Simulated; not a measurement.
## Electronic structure of Ti in real space

```
CELL_PARAMETERS angstrom
4.06000 0.00000 0.00000
0.00000 4.06000 0.00000
0.00000 0.00000 4.06000
ATOMIC_POSITIONS crystal
Ti 0.00000 0.00000 0.00000
Ti 0.50000 0.50000 0.00000
Ti 0.50000 0.00000 0.50000
Ti 0.00000 0.50000 0.50000
```

Space group Fm-3m; computed pressure about 4 GPa in this cell.

Computed with an electronic-structure code, Kohn-Sham DFT of a periodic cell, PBE0, built-in PAW.

The density is the valence pseudo-density of a PAW calculation; it isn't the true density close to the nuclei.

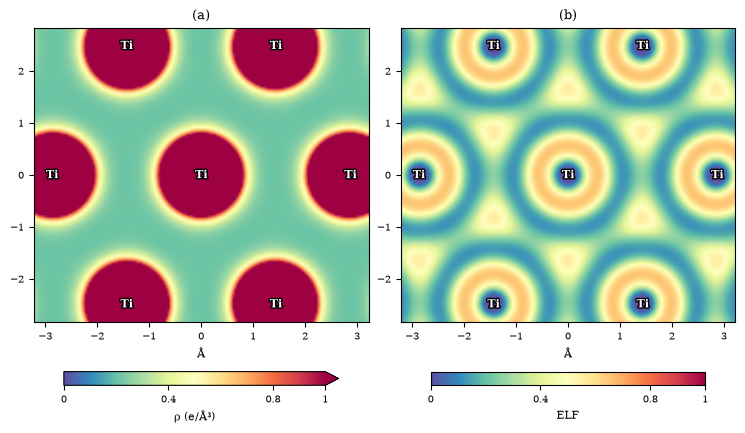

Figure 1. (a) valence charge density (pseudo); (b) electron localisation function on the (111) plane of the conventional cell.

Describe what can be read from this map.

Atoms in the plane: Ti.
Ti–Ti (2.87 Å): the density is about 0.21 e/Å³ at the midpoint; the ELF is about 0.25 at the midpoint; no shared electron pair shows on this line.
Between the atoms the lowest density in this plane is 0.21 e/Å³.
The features right at Ti lie inside the PAW spheres, where the map follows smoothed inner orbitals and isn't to be read closely.

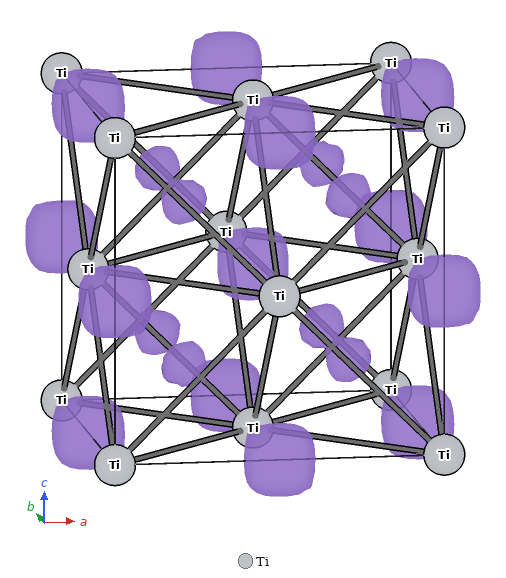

Figure 2. Isosurface of the ELF at 0.65 (purple), seen at an oblique angle. Only the valence region is drawn (cores and ρ < 0.01 e/Å³ removed). Sticks mark near contacts.

Describe the localisation domains.

The surface consists of twelve pockets between the atoms, centred on no nucleus (multi-centre or interstitial), counted in one cell of 4 atoms. Regions shared between cells count once. There are no localised bonds or lone pairs at this value.

Metal or insulator at this level of theory?

It is metallic or semimetallic at this level of theory: no gap opens.

Timing: a run of the PBE0 single point behind this took 7.7 s (wall time) on 2 threads of Arm Neoverse V1, with a peak memory of 0.51 GiB. The command was `dft run input.yaml --threads 2 --pin off --max-ram 5632MiB --backend cpu --events-out ev --progress --plain --runs-dir out`. The host was shared, and the program was a development build.
